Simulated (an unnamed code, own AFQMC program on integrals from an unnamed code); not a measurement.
# Al₂H₃ (doublet): AFQMC on the coupled-cluster ladder at scale of all distances = 1.521, cc-pVDZ, part 2 of 2

unnamed code, Gaussian basis, and an in-house AFQMC program on its integrals; all values are calculated; cc-pVDZ, frozen cores.

**10. Phaseless AFQMC, CISD trial on UHF**

It reads the integrals that the CCSD(T) run on this determinant wrote.

Started as:

```
$ afqmc ham --method phaseless --trial cisd --walkers 60 --populations 1 --least-time 40 --time-step 0.005 --steps-per-block 50 --equilibration-blocks 40 --max-blocks 300 --target-error 0.00072 --factor-cut 1e-05 --start spin_pure --seed 4352 --release-times 0.24,0.51,0.99,1.62,2.4 --release-step 0.03 --release-every 4 --taylor-order 6
```

Output:

```text
orbitals 41  electrons 5 4  factors 270 of 490
reference energy -485.32585107 Eh
CCSD correlation -0.15635056 Eh in 17 cycles, weight of the determinant in the CISD state 0.7147
energy of the start -485.458085 Eh
 block  time / (1/Eh)  mean weight  energy / Eh
     1     0.250  1.0012  -485.462561
     2     0.500  1.0000  -485.466314
     3     0.750  1.0004  -485.469658
     4     1.000  1.0003  -485.470504
     5     1.250  1.0006  -485.473706
     6     1.500  0.9985  -485.476131
     7     1.750  1.0007  -485.479117
     8     2.000  1.0016  -485.478458
     9     2.250  0.9990  -485.480070
    10     2.500  1.0003  -485.479031
    11     2.750  1.0003  -485.481054
    16     4.000  0.9985  -485.483672
    21     5.250  0.9998  -485.484450
    26     6.500  1.0009  -485.486304
    31     7.750  0.9985  -485.485176
    36     9.000  1.0004  -485.485193
    41    10.250  1.0016  -485.484660
    46    11.500  1.0017  -485.487492
    51    12.750  0.9995  -485.490951
    56    14.000  0.9997  -485.489807
    61    15.250  1.0013  -485.489804
    66    16.500  1.0008  -485.484923
    71    17.750  0.9998  -485.485976
    76    19.000  1.0004  -485.487810
    81    20.250  1.0021  -485.489628
    86    21.500  0.9990  -485.488973
    91    22.750  0.9988  -485.490056
    96    24.000  1.0002  -485.486499
   101    25.250  0.9981  -485.484142
   106    26.500  1.0003  -485.485574
   111    27.750  0.9999  -485.486891
   116    29.000  0.9968  -485.493036
   121    30.250  1.0005  -485.489948
   126    31.500  1.0002  -485.488263
   131    32.750  0.9991  -485.483116
   136    34.000  0.9983  -485.480638
   141    35.250  1.0001  -485.481029
   146    36.500  1.0003  -485.486443
   151    37.750  0.9993  -485.488688
   156    39.000  1.0015  -485.487791
   161    40.250  1.0003  -485.484542
   166    41.500  1.0010  -485.477349
   171    42.750  1.0012  -485.490086
   176    44.000  1.0006  -485.490809
   181    45.250  0.9984  -485.493816
   186    46.500  0.9982  -485.489756
   191    47.750  1.0006  -485.489462
   196    49.000  0.9992  -485.487981
blocks merged  error / Eh  count
     1  0.000291  160
     2  0.000393  80
     4  0.000528  40
     8  0.000689  20
    16  0.000721  10
released: time / (1/Eh)  energy / Eh  error  mean overlap
  0.24  -485.488927  0.000628  0.9920
  0.51  -485.489132  0.000507  0.9907
  0.99  -485.489834  0.000732  0.9802
  1.62  -485.490639  0.000755  0.9527
  2.40  -485.490461  0.000844  0.9602
energy -485.487650 +/- 0.000689 Eh
```

Energy -13210.7920 ± 0.0188 eV. The run doesn't count as converged. Caveats: constraint bias not in the error; error not settled.

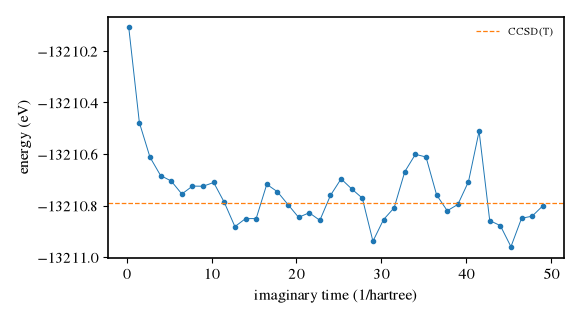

Block energies along the walk.

**11. CCSD(T) on ROHF**

The input, in.yaml:

```yaml
crystal:
  periodic: [false, false, false]
  atoms:
    - {symbol: Al, position_ang: [0.000000, 0.000000, 1.837395]}
    - {symbol: Al, position_ang: [0.000000, 0.000000, -1.897457]}
    - {symbol: H, position_ang: [0.000000, 2.135753, 2.961354]}
    - {symbol: H, position_ang: [0.000000, -2.135752, 2.961354]}
    - {symbol: H, position_ang: [0.000000, 0.000000, -4.314929]}
basis:
  gaussian: {orbitals: cc-pVDZ}
magnetization: {spin_polarized: false, initial_magnetization: 1}
correlation: {method: ccsd_t, electrons: outside_noble_gas, hamiltonian_folder: ham}
```

Started as:

```
$ dft run in.yaml --threads 1 --pin off --events-out ev --progress --plain --max-ram 1382MiB
```

Output:

```text
Functional definition: HF
  name "HF"
  cite "Fock, Z. Phys. 61, 126 (1930) doi:10.1007/BF01340294"
  parent pbe
  exchange = exact_x
  correlation = 0
490 factors; integrals over basis functions are off by at most 1.2e-3 eV
mean field evaluation 1: about -13204.0587 eV, gradient 1.1e1 eV
mean field evaluation 2: about -13204.0629 eV, gradient 1.1e1 eV
mean field evaluation 4: about -13205.5154 eV, gradient 1.3e0 eV
mean field evaluation 8: about -13205.5456 eV, gradient 1.7e-1 eV
mean field evaluation 16: about -13205.3603 eV, gradient 3.3e0 eV
mean field evaluation 32: about -13205.5494 eV, gradient 8.2e-6 eV
mean field evaluation 64: about -13192.2246 eV, gradient 1.9e1 eV
mean field evaluation 96: about -13203.1244 eV, gradient 2.7e-1 eV
mean field evaluation 128: about -13196.0117 eV, gradient 8.3e0 eV
mean field evaluation 160: about -13198.7781 eV, gradient 8.4e-4 eV
mean field evaluation 192: about -13203.3964 eV, gradient 5.7e0 eV
mean field evaluation 224: about -13203.0159 eV, gradient 6.2e-2 eV
mean field evaluation 256: about -13194.5995 eV, gradient 1.9e1 eV
mean field evaluation 288: about -13203.4818 eV, gradient 4.9e-2 eV
mean field evaluation 320: about -13203.0937 eV, gradient 6.0e-1 eV
mean field evaluation 352: about -13202.8501 eV, gradient 2.4e0 eV
mean field evaluation 384: about -13203.4819 eV, gradient 2.8e-4 eV
mean field -13205.73925751 eV, -485.3019665420 hartree, gradient 1.0e-6 eV, S^2 0.750000; 15 other end points of the search recorded, 0 dependent functions left out
mean field evaluation 416: about -13206.3478 eV, gradient 4.1e-1 eV
mean field evaluation 448: about -13206.2091 eV, gradient 2.3e-1 eV
mean field evaluation 480: about -13206.3891 eV, gradient 2.7e-2 eV
mean field evaluation 512: about -13206.3866 eV, gradient 1.7e-1 eV
determinant -13205.73925751 eV, -485.3019665420 hartree, with singles and doubles -13210.55006680 eV, -485.4787605223 hartree
determinant -13205.54935904 eV, -485.2949879020 hartree, with singles and doubles -13210.62398296 eV, -485.4814768911 hartree
determinant -13205.54920697 eV, -485.2949823135 hartree, with singles and doubles -13210.62356590 eV, -485.4814615647 hartree
determinant -13203.48188450 eV, -485.2190096140 hartree, with singles and doubles -13209.08954067 eV, -485.4250871772 hartree
determinant -13203.45520430 eV, -485.2180291346 hartree, with singles and doubles -13209.11813821 eV, -485.4261381174 hartree
determinant -13203.12613062 eV, -485.2059359000 hartree, with singles and doubles -13208.92645172 eV, -485.4190937687 hartree
determinant -13203.08993319 eV, -485.2046056691 hartree, with singles and doubles -13208.43859314 eV, -485.4011652967 hartree
determinant -13203.01587638 eV, -485.2018841312 hartree, with singles and doubles -13208.83848267 eV, -485.4158609659 hartree
determinant -13205.73925751 eV, -485.3019665420 hartree, with singles and doubles -13210.60359180 eV, -485.4807275298 hartree
determinant -13205.54935904 eV, -485.2949879020 hartree, with singles and doubles -13210.62417124 eV, -485.4814838103 hartree
determinant -13205.54920697 eV, -485.2949823135 hartree, with singles and doubles -13210.62440903 eV, -485.4814925490 hartree
mean field evaluation 544: about -13205.5494 eV, gradient 5.0e-7 eV
unrestricted determinant -13206.38918871 eV, -485.3258510729 hartree, S^2 1.3942
10 core orbitals not correlated: weight in the atoms' cores, before any rotation towards them, 1.000 or more for the frozen orbitals, at most 0.000 for the correlated occupied ones
reference -13205.54935904 eV, -485.2949879020 hartree; 5, 4 occupied and 36, 37 virtual orbitals, 490 factors
second order -3.37052618 eV of doubles, -0.14547150 eV of singles
cycle   1  -5.07481411 eV  change   -1.9e-6 eV  update   3.5e-6
perturbative correction -0.18335257 eV, -0.0067380826 hartree
Total energy: -13210.80752572 eV, -485.4882219633 hartree
```

Run time: 8.5 s. Hardware: 1 thread of Intel Xeon 6975P-C (Granite Rapids), shared host.

From the report: correlation -5.2582 eV; T1 0.055; largest double amplitude 0.10.

This run also writes the integrals to the folder ham.

**12. CCSDT(Q) on ROHF**

Edit in.yaml of step 11 so:

```diff
@@ -11,2 +11,2 @@
 magnetization: {spin_polarized: false, initial_magnetization: 1}
-correlation: {method: ccsd_t, electrons: outside_noble_gas, hamiltonian_folder: ham}
+correlation: {method: ccsdt_q, electrons: outside_noble_gas}
```

The command is unchanged.

Output:

```text
Functional definition: HF
  name "HF"
  cite "Fock, Z. Phys. 61, 126 (1930) doi:10.1007/BF01340294"
  parent pbe
  exchange = exact_x
  correlation = 0
929 factors; integrals over basis functions are off by at most 1.9e-7 eV
mean field evaluation 1: about -13204.0586 eV, gradient 1.1e1 eV
mean field evaluation 2: about -13204.0630 eV, gradient 1.1e1 eV
mean field evaluation 4: about -13205.5155 eV, gradient 1.3e0 eV
mean field evaluation 8: about -13205.5456 eV, gradient 1.7e-1 eV
mean field evaluation 16: about -13205.3603 eV, gradient 3.3e0 eV
mean field evaluation 32: about -13205.5494 eV, gradient 8.1e-6 eV
mean field evaluation 64: about -13192.2247 eV, gradient 1.9e1 eV
mean field evaluation 96: about -13203.1244 eV, gradient 2.7e-1 eV
mean field evaluation 128: about -13195.1283 eV, gradient 1.2e1 eV
mean field evaluation 160: about -13198.7782 eV, gradient 3.4e-3 eV
mean field evaluation 192: about -13203.2554 eV, gradient 1.7e0 eV
mean field evaluation 224: about -13203.0158 eV, gradient 8.4e-2 eV
mean field evaluation 256: about -13193.3168 eV, gradient 2.1e1 eV
mean field evaluation 288: about -13203.4818 eV, gradient 4.9e-2 eV
mean field evaluation 320: about -13203.0939 eV, gradient 6.0e-1 eV
mean field evaluation 352: about -13200.8463 eV, gradient 1.3e1 eV
mean field evaluation 384: about -13203.4452 eV, gradient 7.7e-2 eV
mean field -13205.73925697 eV, -485.3019665220 hartree, gradient 1.0e-6 eV, S^2 0.750000; 15 other end points of the search recorded, 0 dependent functions left out
mean field evaluation 416: about -13206.3491 eV, gradient 4.1e-1 eV
mean field evaluation 448: about -13206.2195 eV, gradient 1.9e-1 eV
mean field evaluation 480: about -13206.3891 eV, gradient 2.7e-2 eV
mean field evaluation 512: about -13206.3867 eV, gradient 1.7e-1 eV
determinant -13205.73925697 eV, -485.3019665220 hartree, with singles and doubles -13210.55009438 eV, -485.4787615359 hartree
determinant -13205.54935724 eV, -485.2949878359 hartree, with singles and doubles -13210.62401611 eV, -485.4814781094 hartree
determinant -13205.54920525 eV, -485.2949822501 hartree, with singles and doubles -13210.62359874 eV, -485.4814627712 hartree
determinant -13203.48187908 eV, -485.2190094146 hartree, with singles and doubles -13209.08957569 eV, -485.4250884641 hartree
determinant -13203.45521681 eV, -485.2180295946 hartree, with singles and doubles -13209.11815969 eV, -485.4261389067 hartree
determinant -13203.12613399 eV, -485.2059360239 hartree, with singles and doubles -13208.92647512 eV, -485.4190946287 hartree
determinant -13203.08993423 eV, -485.2046057071 hartree, with singles and doubles -13208.43861981 eV, -485.4011662767 hartree
determinant -13203.01588089 eV, -485.2018842972 hartree, with singles and doubles -13208.83850730 eV, -485.4158618711 hartree
determinant -13205.73925697 eV, -485.3019665220 hartree, with singles and doubles -13210.60362640 eV, -485.4807288016 hartree
determinant -13205.54935724 eV, -485.2949878359 hartree, with singles and doubles -13210.62420539 eV, -485.4814850655 hartree
determinant -13205.54920525 eV, -485.2949822501 hartree, with singles and doubles -13210.62444226 eV, -485.4814937700 hartree
mean field evaluation 544: about -13205.5494 eV, gradient 5.0e-7 eV
unrestricted determinant -13206.38919112 eV, -485.3258511617 hartree, S^2 1.3942
10 core orbitals not correlated: weight in the atoms' cores, before any rotation towards them, 1.000 or more for the frozen orbitals, at most 0.000 for the correlated occupied ones
reference -13205.54935724 eV, -485.2949878359 hartree; 5, 4 occupied and 36, 37 virtual orbitals, 929 factors
second order -3.37063436 eV of doubles, -0.14547232 eV of singles
cycle   1  -4.39983881 eV  change   -8.7e-1 eV  update   1.3e-1
cycle   2  -5.15528112 eV  change   -7.6e-1 eV  update   7.4e-2
cycle   3  -5.27951698 eV  change   -1.2e-1 eV  update   3.4e-2
cycle   4  -5.30113055 eV  change   -2.2e-2 eV  update   1.8e-2
cycle   5  -5.31913033 eV  change   -1.8e-2 eV  update   1.1e-2
cycle   6  -5.32835256 eV  change   -9.2e-3 eV  update   6.2e-3
cycle   7  -5.32560835 eV  change    2.7e-3 eV  update   3.6e-3
cycle   8  -5.32605900 eV  change   -4.5e-4 eV  update   2.4e-3
cycle   9  -5.32919220 eV  change   -3.1e-3 eV  update   1.5e-3
cycle  10  -5.32896606 eV  change    2.3e-4 eV  update   9.8e-4
cycle  11  -5.32851181 eV  change    4.5e-4 eV  update   6.7e-4
cycle  12  -5.32844600 eV  change    6.6e-5 eV  update   3.7e-4
cycle  13  -5.32838934 eV  change    5.7e-5 eV  update   2.3e-4
cycle  14  -5.32865824 eV  change   -2.7e-4 eV  update   1.5e-4
cycle  15  -5.32886282 eV  change   -2.0e-4 eV  update   7.7e-5
cycle  16  -5.32888668 eV  change   -2.4e-5 eV  update   4.3e-5
cycle  17  -5.32886199 eV  change    2.5e-5 eV  update   2.7e-5
cycle  18  -5.32883091 eV  change    3.1e-5 eV  update   1.5e-5
cycle  19  -5.32881710 eV  change    1.4e-5 eV  update   9.2e-6
cycle  20  -5.32882288 eV  change   -5.8e-6 eV  update   6.2e-6
cycle  21  -5.32882954 eV  change   -6.7e-6 eV  update   3.9e-6
cycle  22  -5.32883135 eV  change   -1.8e-6 eV  update   2.4e-6
cycle  23  -5.32883174 eV  change   -3.9e-7 eV  update   1.7e-6
cycle  24  -5.32883092 eV  change    8.2e-7 eV  update   1.2e-6
cycle  25  -5.32883024 eV  change    6.9e-7 eV  update   8.3e-7
perturbative correction -0.00748397 eV, -0.0002750309 hartree
Total energy: -13210.88567145 eV, -485.4910937659 hartree
```

Run time: 38 s. Hardware: 1 thread of Intel Xeon 6975P-C (Granite Rapids), shared host; peak memory 0.56 GiB.

From the report: correlation -5.3363 eV; T1 0.056; largest double amplitude 0.12.

**13. Phaseless AFQMC, CISD trial on ROHF**

It reads the integrals that the CCSD(T) run on this determinant wrote.

Started as:

```
$ afqmc ham --method phaseless --trial cisd --walkers 60 --populations 1 --least-time 40 --time-step 0.005 --steps-per-block 50 --equilibration-blocks 40 --max-blocks 300 --target-error 0.00072 --factor-cut 1e-05 --start spin_pure --seed 4352 --release-times 0.24,0.51,0.99,1.62,2.4 --release-step 0.03 --release-every 4 --taylor-order 6
```

Output:

```text
orbitals 41  electrons 5 4  factors 270 of 490
reference energy -485.29498790 Eh
CCSD correlation -0.18649591 Eh in 18 cycles, weight of the determinant in the CISD state 0.7587
energy of the start -485.481484 Eh
 block  time / (1/Eh)  mean weight  energy / Eh
     1     0.250  1.0009  -485.477978
     2     0.500  0.9997  -485.476794
     3     0.750  1.0004  -485.476761
     4     1.000  1.0005  -485.476331
     5     1.250  1.0003  -485.477691
     6     1.500  0.9988  -485.478269
     7     1.750  1.0006  -485.480859
     8     2.000  1.0017  -485.480860
     9     2.250  0.9992  -485.481771
    10     2.500  1.0000  -485.481073
    17     4.250  1.0003  -485.483695
    25     6.250  1.0005  -485.485492
    33     8.250  1.0013  -485.482630
    41    10.250  1.0026  -485.486162
    49    12.250  0.9994  -485.493053
    57    14.250  1.0010  -485.490357
    65    16.250  0.9999  -485.487778
    73    18.250  0.9995  -485.491438
    81    20.250  1.0006  -485.503276
    89    22.250  1.0003  -485.482495
    97    24.250  0.9980  -485.480677
   105    26.250  1.0022  -485.490343
   113    28.250  0.9992  -485.489089
   121    30.250  1.0004  -485.491230
   129    32.250  0.9999  -485.482842
   137    34.250  1.0004  -485.482901
   145    36.250  1.0009  -485.483776
   153    38.250  0.9993  -485.486906
   161    40.250  0.9998  -485.489847
   169    42.250  0.9991  -485.484920
   177    44.250  0.9964  -485.483011
   185    46.250  1.0008  -485.494033
   193    48.250  1.0008  -485.493385
   201    50.250  0.9981  -485.487968
   209    52.250  1.0000  -485.486344
   217    54.250  1.0009  -485.484593
   225    56.250  1.0009  -485.481055
   233    58.250  1.0007  -485.482761
   241    60.250  0.9997  -485.493990
   249    62.250  1.0004  -485.493588
   257    64.250  0.9998  -485.493655
   265    66.250  1.0007  -485.483366
   273    68.250  1.0000  -485.481176
   281    70.250  1.0010  -485.482159
   289    72.250  0.9999  -485.486384
   297    74.250  1.0020  -485.490854
   305    76.250  0.9991  -485.495622
   313    78.250  1.0004  -485.492238
   321    80.250  1.0024  -485.484954
   329    82.250  1.0003  -485.488676
blocks merged  error / Eh  count
     1  0.000327  290
     2  0.000430  145
     4  0.000568  72
     8  0.000649  36
    16  0.000709  18
    32  0.000630  9
released: time / (1/Eh)  energy / Eh  error  mean overlap
  0.24  -485.488575  0.000610  1.0049
  0.51  -485.489230  0.000585  1.0020
  0.99  -485.488615  0.000644  1.0013
  1.62  -485.489643  0.000806  0.9822
  2.40  -485.490436  0.000796  1.0048
energy -485.488430 +/- 0.000709 Eh
```

Energy -13210.8132 ± 0.0193 eV. Caveats: constraint bias not in the error.

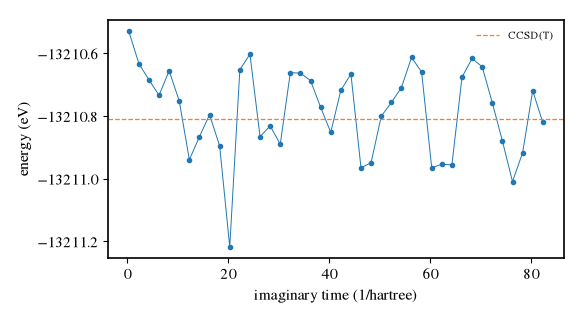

Block energies along the walk.

**14. Phaseless AFQMC, single-determinant trial on ROHF**

It reads the integrals that the CCSD(T) run on this determinant wrote.

Started as:

```
$ afqmc ham --method phaseless --trial hf --walkers 120 --populations 1 --least-time 40 --time-step 0.005 --steps-per-block 20 --equilibration-blocks 160 --max-blocks 600 --target-error 0.00216 --factor-cut 1e-05 --start spin_pure --seed 6612 --taylor-order 6
```

Output:

```text
orbitals 41  electrons 5 4  factors 270 of 490
reference energy -485.29498790 Eh
CCSD correlation -0.18649591 Eh in 18 cycles, weight of the determinant in the CISD state 0.7587
energy of the start -485.294988 Eh
 block  time / (1/Eh)  mean weight  energy / Eh
     1     0.100  1.0000  -485.313862
     2     0.200  1.0004  -485.326943
     3     0.300  1.0007  -485.339821
     4     0.400  1.0003  -485.349473
     5     0.500  1.0004  -485.358320
     6     0.600  1.0006  -485.368035
     7     0.700  1.0003  -485.376800
     8     0.800  1.0005  -485.380826
     9     0.900  1.0001  -485.387698
    10     1.000  1.0003  -485.391991
    20     2.000  1.0007  -485.438430
    39     3.900  0.9988  -485.469033
    58     5.800  1.0003  -485.494458
    77     7.700  1.0008  -485.516298
    96     9.600  0.9999  -485.490635
   115    11.500  0.9981  -485.504318
   134    13.400  1.0005  -485.479579
   153    15.300  1.0014  -485.474317
   172    17.200  1.0009  -485.490979
   191    19.100  1.0007  -485.476087
   210    21.000  1.0000  -485.458517
   229    22.900  1.0007  -485.481714
   248    24.800  0.9998  -485.501221
   267    26.700  0.9998  -485.468513
   286    28.600  1.0004  -485.465138
   305    30.500  0.9990  -485.505803
   324    32.400  0.9973  -485.495672
   343    34.300  1.0005  -485.451291
   362    36.200  1.0005  -485.542634
   381    38.100  0.9992  -485.475003
   400    40.000  1.0017  -485.493422
   419    41.900  1.0004  -485.495816
   438    43.800  0.9976  -485.473531
   457    45.700  0.9992  -485.460739
   476    47.600  1.0016  -485.494007
   495    49.500  1.0002  -485.478383
   514    51.400  1.0004  -485.488675
   533    53.300  0.9986  -485.535223
   552    55.200  0.9991  -485.489340
   571    57.100  0.9998  -485.475929
   590    59.000  1.0003  -485.474925
   609    60.900  0.9996  -485.488911
   628    62.800  1.0012  -485.462481
   647    64.700  0.9998  -485.478579
   666    66.600  0.9992  -485.475064
   685    68.500  1.0005  -485.451488
   704    70.400  0.9993  -485.449737
   723    72.300  1.0001  -485.472770
   742    74.200  0.9994  -485.474743
blocks merged  error / Eh  count
     1  0.000699  600
     2  0.000950  300
     4  0.001295  150
     8  0.001743  75
    16  0.002235  37
    32  0.002651  18
    64  0.003109  9
energy -485.481003 +/- 0.002651 Eh
```

Energy -13210.6111 ± 0.0721 eV. Caveats: constraint bias not in the error.

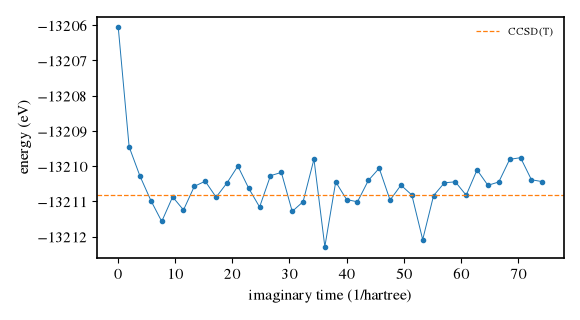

Block energies along the walk.

**15. All levels side by side**

On the ROHF determinant, counted from CCSDT(Q) (a yardstick, not exact):

| level | energy (eV) | from CCSDT(Q) (meV) | statistical error (meV) |
| --- | --- | --- | --- |
| HF | -13205.5494 | +5336.3 |  |
| MP2 | -13209.0654 | +1820.3 |  |
| CCSD | -13210.6242 | +261.5 |  |
| CCSD(T) | -13210.8075 | +78.1 |  |
| CCSDT(Q) | -13210.8857 | 0.0 |  |
| Phaseless AFQMC, CISD trial, step 0.005, 60 walkers | -13210.8132 | +72.5 | 19.3 |
| Phaseless AFQMC, single-determinant trial, step 0.005, 120 walkers | -13210.6111 | +274.6 | 72.1 |

The functionals' totals stand on their own zeros and serve differences with other points: PBE -13227.991 eV; r2SCAN -13233.617 eV; PBE0 -13228.955 eV; B3LYP -13236.865 eV; wB97M-V -13233.964 eV; B2PLYP -13228.509 eV.

**16. Outcome**

This closing draws on all 2 parts.

| quantity | value |
| --- | --- |
| CCSD(T) on ROHF from CCSDT(Q) | +78.1 meV |
| Phaseless AFQMC, CISD trial on ROHF from CCSDT(Q) | +72.5 ± 19.3 meV |
| Phaseless AFQMC, single-determinant trial on ROHF from CCSDT(Q) | +274.6 ± 72.1 meV |

What this shows: On ROHF the phaseless walk with the CISD trial lies +72.5 meV from CCSDT(Q), 4 times its error bar. Error bars are statistical and leave out the constraint, the time step and what remains of the start.
